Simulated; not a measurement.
# Run report: C₂H₅FZn, single-point calculation

C₂H₅FZn, SMILES [CH3][Zn][CH2]F, computed with RKS PBE-D4/def2-TZVPP.

The geometry comes from this level: PBE0-D4/def2-TZVP. Figures and captions count atoms from 1; the log counts them from 0 in places.

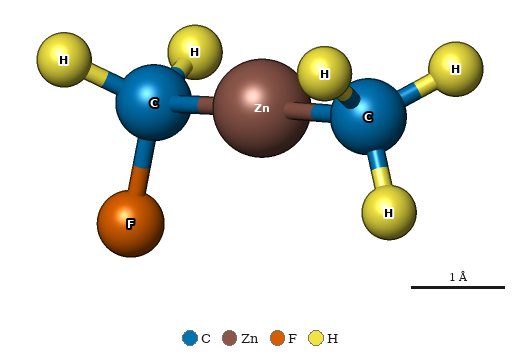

The input geometry (ball-and-stick view, seen at a tilt). Sticks mark near contacts. Bond lengths as drawn: C–F 1.40 Å, C–H 1.09 to 1.10 Å and C–Zn 1.94 to 1.97 Å.

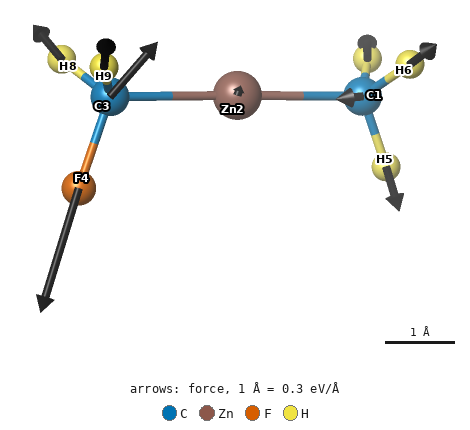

Forces on the atoms as black arrows (ball-and-stick view, seen at an oblique angle; atoms are numbered from 1 in the order of the input). The largest act on F4 (0.57 eV/Å); C3 (0.32 eV/Å); H8, H9 (0.25 eV/Å); H5, H6, H7 (0.21 eV/Å). The geometry is not a stationary point of this energy.

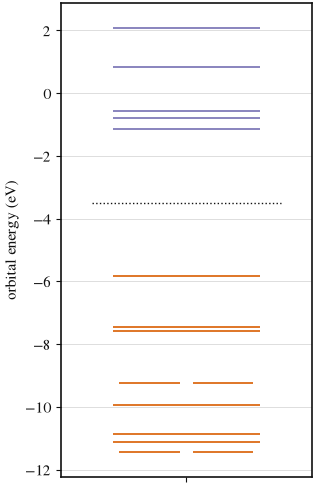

Orbital energies near the frontier; the dotted line parts filled from empty levels, and levels within 0.02 eV of each other stand side by side. Highest filled −5.84 eV, lowest empty −1.16 eV, 4.68 eV apart.

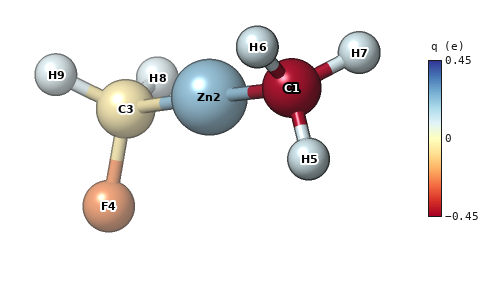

Mulliken charges, as the colour of each atom (ball-and-stick view, seen at a tilt; atoms are numbered from 1 in the order of the input). By element: C −0.43 to −0.06, Zn +0.23, F −0.23 and H +0.09 to +0.10 e.

These pictures come from the run below.

**The input**
```yaml
crystal:
  periodic: [false, false, false]
  atoms:
    - {symbol: C, position_ang: [-0.616732, 1.539701, -1.050127]}
    - {symbol: Zn, position_ang: [-0.025257, 0.039456, 0.025964]}
    - {symbol: C, position_ang: [0.592087, -1.499401, 1.093389]}
    - {symbol: F, position_ang: [1.348350, -2.356274, 0.277102]}
    - {symbol: H, position_ang: [-0.243606, 1.455211, -2.074001]}
    - {symbol: H, position_ang: [-0.255495, 2.485194, -0.637555]}
    - {symbol: H, position_ang: [-1.707918, 1.586169, -1.092653]}
    - {symbol: H, position_ang: [-0.232827, -2.089863, 1.506556]}
    - {symbol: H, position_ang: [1.229897, -1.206392, 1.934325]}
basis:
  gaussian: {orbitals: def2-TZVPP}
hamiltonian: {xc: pbe, dispersion: d4}
output: {forces: true, orbitals: {seedname: orbitals}}
```

Launched with:
```bash
dft run in.yaml --threads 4 --pin off --events-out ev --progress --plain --max-ram 10444MiB
```

**Log**
```
Functional definition: PBE
  name "PBE"
  cite "Perdew, Burke & Ernzerhof, Phys. Rev. Lett. 77, 3865 (1996) doi:10.1103/PhysRevLett.77.3865"
  parent pbe
  parameter kappa = 0.804
  parameter beta = 0.06672455060314922
  exchange = pbe_x(kappa = kappa, mu = beta*pi^2/3)
  correlation = pbe_c(beta = beta)
1310 factors; their error is unknown
mean field evaluation 1: about -53262.4471 eV, gradient 1.0e2 eV
mean field evaluation 2: about -53222.4139 eV, gradient 2.0e2 eV
mean field evaluation 4: about -53280.4037 eV, gradient 1.8e1 eV
mean field evaluation 8: about -53280.8864 eV, gradient 2.8e-1 eV
mean field evaluation 16: about -53280.8640 eV, gradient 6.1e-3 eV
mean field -53280.86401074 eV, -1958.0356373279 hartree, gradient 2.1e-5 eV, S^2 0.000000; 0 other end points of the search recorded, 0 dependent functions left out
the calculation of the forces begins
reference -53280.86405670 eV, -1958.0356390170 hartree; 28, 28 occupied and 199, 199 virtual orbitals, 1310 factors
Total energy: -53280.98275950 eV, -1958.0400012643 hartree
Atom 0 at    -0.616732     1.539701    -1.050127 Å, force     0.044974    -0.103277     0.059337 eV/Å
Atom 1 at    -0.025257     0.039456     0.025964 Å, force    -0.024561     0.027827     0.026588 eV/Å
Atom 2 at     0.592087    -1.499401     1.093389 Å, force    -0.178718     0.260357     0.073046 eV/Å
Atom 3 at     1.348350    -2.356274     0.277102 Å, force     0.303874    -0.336151    -0.344785 eV/Å
Atom 4 at    -0.243606     1.455211    -2.074001 Å, force     0.073943    -0.021999    -0.192513 eV/Å
Atom 5 at    -0.255495     2.485194    -0.637555 Å, force     0.075494     0.170221     0.087859 eV/Å
Atom 6 at    -1.707918     1.586169    -1.092653 Å, force    -0.205906    -0.003794    -0.000339 eV/Å
Atom 7 at    -0.232827    -2.089863     1.506556 Å, force    -0.208867    -0.095878     0.097326 eV/Å
Atom 8 at     1.229897    -1.206392     1.934325 Å, force     0.119767     0.102695     0.193481 eV/Å
Dipole moment:    -0.197154     0.254285     0.148993 e Å
```

**Summary**

| quantity | value |
| --- | --- |
| outcome | converged |
| total energy | −53280.9828 eV |
| mean-field energy | −53280.8641 eV |
| dispersion energy | −0.1187 eV |
| SCF solution under orbital rotations | stable |
| HOMO | −5.84 eV |
| LUMO | −1.16 eV |
| largest force (length of the vector) | 0.569 eV/Å |
| dipole moment | 1.70 D |
| hardware | 4 threads of Intel Xeon, 163 GiB of memory available, shared host |
| wall time | 1.6 s (CPU time 5.2 s) |
| peak memory | 0.29 GiB |
